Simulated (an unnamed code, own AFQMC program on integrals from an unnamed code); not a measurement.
**ScSiH₄ClO₂ (singlet): AFQMC on the coupled-cluster ladder, def2-SVP**

Aim: compute ScSiH₄ClO₂ (singlet) with auxiliary-field quantum Monte Carlo on the same integrals as coupled cluster, and set the energies side by side.

The runs use the unnamed code, Gaussian basis, and an in-house AFQMC program on its integrals; all values are calculated; def2-SVP, frozen cores.

The runs, in order: CCSD(T) on RHF; PBE (unrestricted); CCSD(T) on RHF; r2SCAN (unrestricted); CCSD(T) on RHF; PBE (unrestricted); PBE0 (unrestricted); r2SCAN (unrestricted); PBE0 (unrestricted); B3LYP (unrestricted); B3LYP (unrestricted); wB97M-V (unrestricted); B2PLYP (unrestricted); wB97M-V (unrestricted); B2PLYP (unrestricted); Phaseless AFQMC, CISD trial on RHF; UHF.

19 further runs of the same task are left out: 4 that didn't finish, 15 set aside as unsound or not needed.

## (1) The system

The geometry is a PBE0/def2-SVP stationary point (not a proven minimum).

9 atoms, charge 0, spin multiplicity 1.

Atoms are counted from 1 here; the program's logs count them from 0.

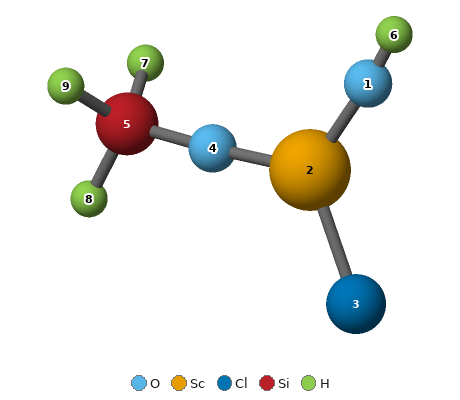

The structure; colours as in the key; atoms are numbered from 1 in the order of the file.

## (2) CCSD(T) on RHF

Input file in.yaml:

```yaml
crystal:
  periodic: [false, false, false]
  atoms:
    - {symbol: O, position_ang: [2.165823, 1.561825, 0.823908]}
    - {symbol: Sc, position_ang: [1.537939, -0.112506, 0.443325]}
    - {symbol: Cl, position_ang: [2.913990, -1.961840, 0.636269]}
    - {symbol: O, position_ang: [-0.238015, -0.308145, -0.107127]}
    - {symbol: Si, position_ang: [-1.821135, -0.394974, -0.586015]}
    - {symbol: H, position_ang: [2.403502, 2.473201, 0.998954]}
    - {symbol: H, position_ang: [-2.057840, 0.498484, -1.762350]}
    - {symbol: H, position_ang: [-2.180835, -1.793121, -0.973163]}
    - {symbol: H, position_ang: [-2.723437, 0.037077, 0.526209]}
basis:
  gaussian: {orbitals: def2-SVP}
magnetization: {spin_polarized: false}
correlation: {method: ccsd_t, electrons: outside_noble_gas, hamiltonian_folder: ham}
```

On the command line:

```bash
> dft run in.yaml --threads 1 --pin off --events-out ev --progress --plain --max-ram 15360MiB --backend cuda --devices 0, --max-vram 18GiB
```

Output:

```text
Functional definition: HF
  name "HF"
  cite "Fock, Z. Phys. 61, 126 (1930) doi:10.1007/BF01340294"
  parent pbe
  exchange = exact_x
  correlation = 0
1132 factors; integrals over basis functions are off by at most 1.1e-3 eV
mean field evaluation 1: about -45166.1209 eV, gradient 5.8e1 eV
mean field evaluation 2: about -45166.1707 eV, gradient 5.8e1 eV
mean field evaluation 4: about -45172.9071 eV, gradient 2.9e0 eV
mean field evaluation 8: about -45172.9644 eV, gradient 3.4e-1 eV
mean field evaluation 16: about -45166.1186 eV, gradient 5.8e1 eV
mean field -45172.96480897 eV, -1660.0758373942 hartree, gradient 3.0e-6 eV, S^2 0.000000; 0 other end points of the search recorded, 0 dependent functions left out
21 core orbitals not correlated: weight in the atoms' cores, before any rotation towards them, 0.973 or more for the frozen orbitals, at most 0.020 for the correlated occupied ones
reference -45172.96480897 eV, -1660.0758373942 hartree; 15, 15 occupied and 79, 79 virtual orbitals, 1132 factors
second order -18.21817825 eV of doubles, -0.00000000 eV of singles
cycle   1  -18.54849876 eV  change   -3.3e-1 eV  update   1.3e-1
cycle   2  -19.04753433 eV  change   -5.0e-1 eV  update   4.4e-2
cycle   3  -19.21492659 eV  change   -1.7e-1 eV  update   2.4e-2
cycle   4  -19.21185380 eV  change    3.1e-3 eV  update   5.3e-3
cycle   5  -19.20646044 eV  change    5.4e-3 eV  update   2.1e-3
cycle   6  -19.20694767 eV  change   -4.9e-4 eV  update   6.4e-4
cycle   7  -19.20677295 eV  change    1.7e-4 eV  update   2.2e-4
cycle   8  -19.20673044 eV  change    4.3e-5 eV  update   6.7e-5
cycle   9  -19.20674816 eV  change   -1.8e-5 eV  update   2.9e-5
perturbative correction -0.48018209 eV, -0.0176463664 hartree
Total energy: -45192.65173922 eV, -1660.7993187369 hartree
```

It took 2.4 s on 1 × NVIDIA H100 80GB HBM3 with 1 thread of AMD EPYC 7R13 (Zen 3), shared host; peak host memory 0.78 GiB.

From the report: correlation -19.6869 eV; T1 0.016; largest double amplitude 0.04.

This run also writes the integrals to the folder ham.

## (3) PBE (unrestricted)

in.yaml: that of step 2 with these lines changed.

```diff
@@ -14,3 +14,4 @@
   gaussian: {orbitals: def2-SVP}
-magnetization: {spin_polarized: false}
-correlation: {method: ccsd_t, electrons: outside_noble_gas, hamiltonian_folder: ham}
+magnetization: {spin_polarized: true, initial_magnetization: 0}
+hamiltonian: {xc: {name: PBE}}
+output: {orbitals: {seedname: orbitals}}
```

On the command line:

```bash
> dft run in.yaml --threads 1 --pin off --events-out ev --progress --plain --max-ram 5120MiB --backend cpu
```

Output:

```text
Functional definition: PBE
  name "PBE"
  cite "Perdew, Burke & Ernzerhof, Phys. Rev. Lett. 77, 3865 (1996) doi:10.1103/PhysRevLett.77.3865"
  parent pbe
  parameter kappa = 0.804
  parameter beta = 0.06672455060314922
  exchange = pbe_x(kappa = kappa, mu = beta*pi^2/3)
  correlation = pbe_c(beta = beta)
1291 factors; their error is unknown
mean field evaluation 1: about -45220.3714 eV, gradient 6.2e1 eV
mean field evaluation 2: about -44857.1138 eV, gradient 2.8e2 eV
mean field evaluation 4: about -45230.3232 eV, gradient 2.7e1 eV
mean field evaluation 8: about -45234.2957 eV, gradient 1.4e-1 eV
mean field evaluation 16: about -45234.2397 eV, gradient 1.1e-3 eV
mean field -45234.23968470 eV, -1662.3276475439 hartree, gradient 4.8e-5 eV, S^2 0.000000; 0 other end points of the search recorded, 0 dependent functions left out
reference -45234.23979058 eV, -1662.3276514348 hartree; 36, 36 occupied and 79, 79 virtual orbitals, 1291 factors
Total energy: -45234.23979058 eV, -1662.3276514348 hartree
```

It took 5.5 s on 1 thread of AMD EPYC 7R13 (Zen 3), shared host; peak memory 0.73 GiB.

From the report: ⟨S²⟩ of the determinant 0.000 (pure singlet: 0.00).

## (4) CCSD(T) on RHF

in.yaml: that of step 3 with these lines changed.

```diff
@@ -13,5 +13,4 @@
 basis:
-  gaussian: {orbitals: def2-SVP}
-magnetization: {spin_polarized: true, initial_magnetization: 0}
-hamiltonian: {xc: {name: PBE}}
-output: {orbitals: {seedname: orbitals}}
+  gaussian: {orbitals: def2-TZVPP}
+magnetization: {spin_polarized: false}
+correlation: {method: ccsd_t, electrons: outside_noble_gas}
```

On the command line:

```bash
> dft run in.yaml --threads 1 --pin off --events-out ev --progress --plain --max-ram 15360MiB --backend cuda --devices 0, --max-vram 18GiB
```

Output, cut to the lines that bear on the results:

```text
Functional definition: HF
  name "HF"
  cite "Fock, Z. Phys. 61, 126 (1930) doi:10.1007/BF01340294"
  parent pbe
[...]
1637 factors; integrals over basis functions are off by at most 1.0e-3 eV
[...]
mean field -45188.06748264 eV, -1660.6308504146 hartree, gradient 1.5e-6 eV, S^2 0.000000; 0 other end points of the search recorded, 0 dependent functions left out
21 core orbitals not correlated: weight in the atoms' cores, before any rotation towards them, 0.967 or more for the frozen orbitals, at most 0.024 for the correlated occupied ones
reference -45188.06748264 eV, -1660.6308504146 hartree; 15, 15 occupied and 230, 230 virtual orbitals, 1637 factors
second order -23.76481465 eV of doubles, -0.00000000 eV of singles
cycle   1  -23.90669957 eV  change   -1.4e-1 eV  update   1.3e-1
[...]
cycle   9  -24.65867028 eV  change   -2.4e-5 eV  update   2.9e-5
perturbative correction -0.97542872 eV, -0.0358463443 hartree
Total energy: -45213.70158164 eV, -1661.5728861775 hartree
```

Wall time 3.4 s (1 × NVIDIA H100 80GB HBM3 with 1 thread of AMD EPYC 7R13 (Zen 3), shared host); peak host memory 0.82 GiB.

From the report: correlation -25.6341 eV; T1 0.014; largest double amplitude 0.02.

## (5) r2SCAN (unrestricted)

in.yaml: that of step 4 with these lines changed.

```diff
@@ -13,4 +13,4 @@
 basis:
-  gaussian: {orbitals: def2-TZVPP}
-magnetization: {spin_polarized: false}
-correlation: {method: ccsd_t, electrons: outside_noble_gas}
+  gaussian: {orbitals: def2-SVP}
+magnetization: {spin_polarized: true, initial_magnetization: 0}
+hamiltonian: {xc: {name: r2SCAN}}
```

On the command line:

```bash
> dft run in.yaml --threads 1 --pin off --events-out ev --progress --plain --max-ram 5120MiB --backend cpu
```

Output:

```text
Functional definition: r2SCAN
  name "r2SCAN"
  cite "Furness, Kaplan, Ning, Perdew & Sun, J. Phys. Chem. Lett. 11, 8208 (2020) doi:10.1021/acs.jpclett.0c02405"
  cite "Furness, Kaplan, Ning, Perdew & Sun, J. Phys. Chem. Lett. 11, 9248 (2020) doi:10.1021/acs.jpclett.0c03077"
  parent r2scan
  parameter k0 = 0.174
  parameter k1 = 0.065
  parameter a1 = 4.9479
  exchange = r2scan_x(k0 = k0, k1 = k1, a1 = a1)
  correlation = r2scan_c
1291 factors; their error is unknown
mean field evaluation 1: about -45237.6688 eV, gradient 5.8e1 eV
mean field evaluation 2: about -44914.2348 eV, gradient 2.7e2 eV
mean field evaluation 4: about -45247.8068 eV, gradient 2.0e1 eV
mean field evaluation 8: about -45249.9105 eV, gradient 7.4e-2 eV
mean field evaluation 16: about -45249.8540 eV, gradient 6.9e-6 eV
mean field -45249.85403082 eV, -1662.9014641801 hartree, gradient 7.6e-6 eV, S^2 0.000000; 0 other end points of the search recorded, 0 dependent functions left out
reference -45249.85408682 eV, -1662.9014662378 hartree; 36, 36 occupied and 79, 79 virtual orbitals, 1291 factors
Total energy: -45249.85408682 eV, -1662.9014662378 hartree
```

Run time: 12 s. Hardware: 1 thread of AMD EPYC 7R13 (Zen 3), shared host; peak memory 0.73 GiB.

From the report: ⟨S²⟩ of the determinant 0.000 (pure singlet: 0.00).

## (6) CCSD(T) on RHF

in.yaml: that of step 5 with these lines changed.

```diff
@@ -13,4 +13,4 @@
 basis:
-  gaussian: {orbitals: def2-SVP}
-magnetization: {spin_polarized: true, initial_magnetization: 0}
-hamiltonian: {xc: {name: r2SCAN}}
+  gaussian: {orbitals: "def2-QZVPP.json"}
+magnetization: {spin_polarized: false}
+correlation: {method: ccsd_t, electrons: outside_noble_gas}
```

On the command line:

```bash
> dft run in.yaml --threads 1 --pin off --events-out ev --progress --plain --max-ram 15360MiB --backend cuda --devices 0, --max-vram 18GiB
```

Output, cut to the lines that bear on the results:

```text
Functional definition: HF
  name "HF"
  cite "Fock, Z. Phys. 61, 126 (1930) doi:10.1007/BF01340294"
  parent pbe
[...]
2869 factors; integrals over basis functions are off by at most 7.2e-4 eV
[...]
mean field -45189.23875437 eV, -1660.6738938570 hartree, gradient 4.9e-6 eV, S^2 0.000000; 0 other end points of the search recorded, 0 dependent functions left out
21 core orbitals not correlated: weight in the atoms' cores, before any rotation towards them, 0.967 or more for the frozen orbitals, at most 0.024 for the correlated occupied ones
reference -45189.23875437 eV, -1660.6738938570 hartree; 15, 15 occupied and 431, 431 virtual orbitals, 2869 factors
second order -25.68950718 eV of doubles, -0.00000000 eV of singles
cycle   1  -25.60161195 eV  change    8.8e-2 eV  update   1.3e-1
[...]
cycle   9  -26.36785373 eV  change   -2.1e-5 eV  update   2.8e-5
perturbative correction -1.11558674 eV, -0.0409970564 hartree
Total energy: -45216.72219484 eV, -1661.6838916652 hartree
```

Run time: 17 s. Hardware: 1 × NVIDIA H100 80GB HBM3 with 1 thread of AMD EPYC 7R13 (Zen 3), shared host; peak host memory 2.4 GiB.

From the report: correlation -27.4834 eV; T1 0.014; largest double amplitude 0.02.

## (7) PBE (unrestricted)

in.yaml: that of step 6 with these lines changed.

```diff
@@ -13,4 +13,5 @@
 basis:
-  gaussian: {orbitals: "def2-QZVPP.json"}
-magnetization: {spin_polarized: false}
-correlation: {method: ccsd_t, electrons: outside_noble_gas}
+  gaussian: {orbitals: def2-TZVP}
+magnetization: {spin_polarized: true, initial_magnetization: 0}
+hamiltonian: {xc: {name: PBE}}
+output: {orbitals: {seedname: orbitals}}
```

Launched as before.

Output:

```text
Functional definition: PBE
  name "PBE"
  cite "Perdew, Burke & Ernzerhof, Phys. Rev. Lett. 77, 3865 (1996) doi:10.1103/PhysRevLett.77.3865"
  parent pbe
  parameter kappa = 0.804
  parameter beta = 0.06672455060314922
  exchange = pbe_x(kappa = kappa, mu = beta*pi^2/3)
  correlation = pbe_c(beta = beta)
1434 factors; their error is unknown
mean field evaluation 1: about -45232.8895 eV, gradient 7.0e1 eV
mean field evaluation 2: about -44953.7872 eV, gradient 2.6e2 eV
mean field evaluation 4: about -45245.6309 eV, gradient 2.8e1 eV
mean field evaluation 8: about -45249.2846 eV, gradient 2.4e-1 eV
mean field evaluation 16: about -45249.2423 eV, gradient 2.8e-3 eV
mean field -45249.24228651 eV, -1662.8789829912 hartree, gradient 1.8e-5 eV, S^2 0.000000; 0 other end points of the search recorded, 0 dependent functions left out
reference -45249.24235155 eV, -1662.8789853814 hartree; 36, 36 occupied and 169, 169 virtual orbitals, 1434 factors
Total energy: -45249.24235155 eV, -1662.8789853814 hartree
```

Wall time 1.9 s (1 × NVIDIA H100 80GB HBM3 with 1 thread of AMD EPYC 7R13 (Zen 3), shared host); peak host memory 0.85 GiB.

From the report: ⟨S²⟩ of the determinant 0.000 (pure singlet: 0.00).

## (8) PBE0 (unrestricted)

in.yaml: that of step 7 with these lines changed.

```diff
@@ -13,5 +13,5 @@
 basis:
-  gaussian: {orbitals: def2-TZVP}
+  gaussian: {orbitals: def2-SVP}
 magnetization: {spin_polarized: true, initial_magnetization: 0}
-hamiltonian: {xc: {name: PBE}}
+hamiltonian: {xc: {name: PBE0}}
 output: {orbitals: {seedname: orbitals}}
```

On the command line:

```bash
> dft run in.yaml --threads 1 --pin off --events-out ev --progress --plain --max-ram 5120MiB --backend cpu
```

Output:

```text
Functional definition: PBE0
  name "PBE0"
  cite "Adamo & Barone, J. Chem. Phys. 110, 6158 (1999) doi:10.1063/1.478522"
  cite "Perdew, Burke & Ernzerhof, Phys. Rev. Lett. 77, 3865 (1996) doi:10.1103/PhysRevLett.77.3865"
  parent pbe
  parameter a = 0.25
  parameter kappa = 0.804
  parameter beta = 0.06672455060314922
  exchange = (1 - a)*pbe_x(kappa = kappa, mu = beta*pi^2/3) + a*exact_x
  correlation = pbe_c(beta = beta)
1132 factors; integrals over basis functions are off by at most 1.1e-3 eV
mean field evaluation 1: about -45225.8674 eV, gradient 5.5e1 eV
mean field evaluation 2: about -45045.5997 eV, gradient 2.2e2 eV
mean field evaluation 4: about -45236.2460 eV, gradient 1.1e1 eV
mean field evaluation 8: about -45236.9393 eV, gradient 1.0e0 eV
mean field evaluation 16: about -45236.9441 eV, gradient 1.0e-4 eV
mean field -45236.94412835 eV, -1662.4270340150 hartree, gradient 1.9e-5 eV, S^2 0.000000; 0 other end points of the search recorded, 0 dependent functions left out
reference -45236.94420935 eV, -1662.4270369916 hartree; 36, 36 occupied and 79, 79 virtual orbitals, 1132 factors
Total energy: -45236.94420935 eV, -1662.4270369916 hartree
```

Wall time 8 s (1 thread of AMD EPYC 7R13 (Zen 3), shared host); peak memory 0.73 GiB.

From the report: ⟨S²⟩ of the determinant 0.000 (pure singlet: 0.00).

## (9) r2SCAN (unrestricted)

in.yaml: that of step 8 with these lines changed.

```diff
@@ -13,5 +13,4 @@
 basis:
-  gaussian: {orbitals: def2-SVP}
+  gaussian: {orbitals: def2-TZVP}
 magnetization: {spin_polarized: true, initial_magnetization: 0}
-hamiltonian: {xc: {name: PBE0}}
-output: {orbitals: {seedname: orbitals}}
+hamiltonian: {xc: {name: r2SCAN}}
```

On the command line:

```bash
> dft run in.yaml --threads 1 --pin off --events-out ev --progress --plain --max-ram 15360MiB --backend cuda --devices 0, --max-vram 18GiB
```

Output:

```text
Functional definition: r2SCAN
  name "r2SCAN"
  cite "Furness, Kaplan, Ning, Perdew & Sun, J. Phys. Chem. Lett. 11, 8208 (2020) doi:10.1021/acs.jpclett.0c02405"
  cite "Furness, Kaplan, Ning, Perdew & Sun, J. Phys. Chem. Lett. 11, 9248 (2020) doi:10.1021/acs.jpclett.0c03077"
  parent r2scan
  parameter k0 = 0.174
  parameter k1 = 0.065
  parameter a1 = 4.9479
  exchange = r2scan_x(k0 = k0, k1 = k1, a1 = a1)
  correlation = r2scan_c
1434 factors; their error is unknown
mean field evaluation 1: about -45250.4290 eV, gradient 6.5e1 eV
mean field evaluation 2: about -44991.1470 eV, gradient 2.6e2 eV
mean field evaluation 4: about -45262.5303 eV, gradient 2.1e1 eV
mean field evaluation 8: about -45264.6363 eV, gradient 1.4e-1 eV
mean field evaluation 16: about -45264.5942 eV, gradient 2.4e-3 eV
mean field -45264.59424310 eV, -1663.4431569901 hartree, gradient 1.4e-5 eV, S^2 0.000000; 0 other end points of the search recorded, 0 dependent functions left out
reference -45264.59426916 eV, -1663.4431579477 hartree; 36, 36 occupied and 169, 169 virtual orbitals, 1434 factors
Total energy: -45264.59426916 eV, -1663.4431579477 hartree
```

Run time: 2.8 s. Hardware: 1 × NVIDIA H100 80GB HBM3 with 1 thread of AMD EPYC 7R13 (Zen 3), shared host; peak host memory 0.92 GiB.

From the report: ⟨S²⟩ of the determinant 0.000 (pure singlet: 0.00).

## (10) PBE0 (unrestricted)

in.yaml: that of step 9 with these lines changed.

```diff
@@ -15,2 +15,3 @@
 magnetization: {spin_polarized: true, initial_magnetization: 0}
-hamiltonian: {xc: {name: r2SCAN}}
+hamiltonian: {xc: {name: PBE0}}
+output: {orbitals: {seedname: orbitals}}
```

The command is unchanged.

Output:

```text
Functional definition: PBE0
  name "PBE0"
  cite "Adamo & Barone, J. Chem. Phys. 110, 6158 (1999) doi:10.1063/1.478522"
  cite "Perdew, Burke & Ernzerhof, Phys. Rev. Lett. 77, 3865 (1996) doi:10.1103/PhysRevLett.77.3865"
  parent pbe
  parameter a = 0.25
  parameter kappa = 0.804
  parameter beta = 0.06672455060314922
  exchange = (1 - a)*pbe_x(kappa = kappa, mu = beta*pi^2/3) + a*exact_x
  correlation = pbe_c(beta = beta)
1567 factors; their error is unknown
mean field evaluation 1: about -45239.2669 eV, gradient 6.1e1 eV
mean field evaluation 2: about -45139.6012 eV, gradient 1.8e2 eV
mean field evaluation 4: about -45251.1592 eV, gradient 1.0e1 eV
mean field evaluation 8: about -45251.6326 eV, gradient 5.2e-2 eV
mean field evaluation 16: about -45251.8062 eV, gradient 6.3e-5 eV
mean field -45251.80615427 eV, -1662.9732033934 hartree, gradient 6.3e-5 eV, S^2 0.000000; 0 other end points of the search recorded, 0 dependent functions left out
reference -45251.80620265 eV, -1662.9732051714 hartree; 36, 36 occupied and 169, 169 virtual orbitals, 1567 factors
Total energy: -45251.80620265 eV, -1662.9732051714 hartree
```

Wall time 2.8 s (1 × NVIDIA H100 80GB HBM3 with 1 thread of AMD EPYC 7R13 (Zen 3), shared host); peak host memory 0.85 GiB.

From the report: ⟨S²⟩ of the determinant 0.000 (pure singlet: 0.00).

## (11) B3LYP (unrestricted)

in.yaml: that of step 10 with these lines changed.

```diff
@@ -15,3 +15,2 @@
 magnetization: {spin_polarized: true, initial_magnetization: 0}
-hamiltonian: {xc: {name: PBE0}}
-output: {orbitals: {seedname: orbitals}}
+hamiltonian: {xc: {name: B3LYP}}
```

Same command.

Output, cut to the lines that bear on the results:

```text
Functional definition: B3LYP
  name "B3LYP"
  cite "Stephens, Devlin, Chabalowski & Frisch, J. Phys. Chem. 98, 11623 (1994) doi:10.1021/j100096a001"
  cite "Becke, Phys. Rev. A 38, 3098 (1988) doi:10.1103/PhysRevA.38.3098"
  cite "Lee, Yang & Parr, Phys. Rev. B 37, 785 (1988) doi:10.1103/PhysRevB.37.785"
  cite "Vosko, Wilk & Nusair, Can. J. Phys. 58, 1200 (1980) doi:10.1139/p80-159"
[...]
1555 factors; their error is unknown
[...]
mean field -45270.59515718 eV, -1663.6636865149 hartree, gradient 1.6e-5 eV, S^2 0.000000; 0 other end points of the search recorded, 0 dependent functions left out
reference -45270.59548996 eV, -1663.6636987442 hartree; 36, 36 occupied and 169, 169 virtual orbitals, 1555 factors
Total energy: -45270.59548996 eV, -1663.6636987442 hartree
```

Wall time 2.1 s (1 × NVIDIA H100 80GB HBM3 with 1 thread of AMD EPYC 7R13 (Zen 3), shared host); peak host memory 0.86 GiB.

From the report: ⟨S²⟩ of the determinant 0.000 (pure singlet: 0.00).

## (12) B3LYP (unrestricted)

in.yaml: that of step 11 with these lines changed.

```diff
@@ -13,3 +13,3 @@
 basis:
-  gaussian: {orbitals: def2-TZVP}
+  gaussian: {orbitals: def2-SVP}
 magnetization: {spin_polarized: true, initial_magnetization: 0}
```

On the command line:

```bash
> dft run in.yaml --threads 1 --pin off --events-out ev --progress --plain --max-ram 5120MiB --backend cpu
```

Output, cut to the lines that bear on the results:

```text
Functional definition: B3LYP
  name "B3LYP"
  cite "Stephens, Devlin, Chabalowski & Frisch, J. Phys. Chem. 98, 11623 (1994) doi:10.1021/j100096a001"
  cite "Becke, Phys. Rev. A 38, 3098 (1988) doi:10.1103/PhysRevA.38.3098"
  cite "Lee, Yang & Parr, Phys. Rev. B 37, 785 (1988) doi:10.1103/PhysRevB.37.785"
  cite "Vosko, Wilk & Nusair, Can. J. Phys. 58, 1200 (1980) doi:10.1139/p80-159"
[...]
1132 factors; integrals over basis functions are off by at most 1.1e-3 eV
[...]
mean field -45255.49687716 eV, -1663.1088349583 hartree, gradient 3.2e-5 eV, S^2 0.000000; 0 other end points of the search recorded, 0 dependent functions left out
reference -45255.49726888 eV, -1663.1088493535 hartree; 36, 36 occupied and 79, 79 virtual orbitals, 1132 factors
Total energy: -45255.49726888 eV, -1663.1088493535 hartree
```

It took 7.5 s on 1 thread of AMD EPYC 7R13 (Zen 3), shared host; peak memory 0.73 GiB.

From the report: ⟨S²⟩ of the determinant 0.000 (pure singlet: 0.00).

## (13) wB97M-V (unrestricted)

in.yaml: that of step 12 with these lines changed.

```diff
@@ -13,4 +13,5 @@
 basis:
-  gaussian: {orbitals: def2-SVP}
+  gaussian: {orbitals: def2-TZVP}
 magnetization: {spin_polarized: true, initial_magnetization: 0}
-hamiltonian: {xc: {name: B3LYP}}
+hamiltonian: {xc: {name: wB97M-V}}
+output: {orbitals: {seedname: orbitals}}
```

On the command line:

```bash
> dft run in.yaml --threads 1 --pin off --events-out ev --progress --plain --max-ram 15360MiB --backend cuda --devices 0, --max-vram 18GiB
```

Output, cut to the lines that bear on the results:

```text
Functional definition: wB97M-V
  name "wB97M-V"
  cite "Mardirossian & Head-Gordon, J. Chem. Phys. 144, 214110 (2016) doi:10.1063/1.4952647"
  cite "Becke, J. Chem. Phys. 107, 8554 (1997) doi:10.1063/1.475007"
  cite "Vydrov & Van Voorhis, J. Chem. Phys. 133, 244103 (2010) doi:10.1063/1.3521275"
  # Of w^i u^j: cxij and so on, Table III.
[...]
  gx(w, u) = 1 - cx + cx01*u + cx10*w
  gss(w, u) = css00 + css04*u^4 + css10*w + css20*w^2 + css43*w^4*u^3
  gos(w, u) = cos00 + cos10*w + (cos20 + cos21*u)*w^2 + (cos60 + cos61*u)*w^6
[...]
      + integral(e_c_pw_mod_opposite_spin*gos(b97_w_opposite, b97_u_opposite)) + vv10(b, c)
1510 factors; their error is unknown
328 factors; integrals over basis functions are off by at most 1.3e-5 eV
[...]
mean field -45265.17574900 eV, -1663.4645269378 hartree, gradient 2.7e-5 eV, S^2 0.000000; 0 other end points of the search recorded, 0 dependent functions left out
reference -45265.17582673 eV, -1663.4645297941 hartree; 36, 36 occupied and 169, 169 virtual orbitals, 1510 factors
Total energy: -45265.17582673 eV, -1663.4645297941 hartree
```

It took 4.6 s on 1 × NVIDIA H100 80GB HBM3 with 1 thread of AMD EPYC 7R13 (Zen 3), shared host; peak host memory 1.1 GiB.

From the report: ⟨S²⟩ of the determinant 0.000 (pure singlet: 0.00).

[end of part 1 of 2]
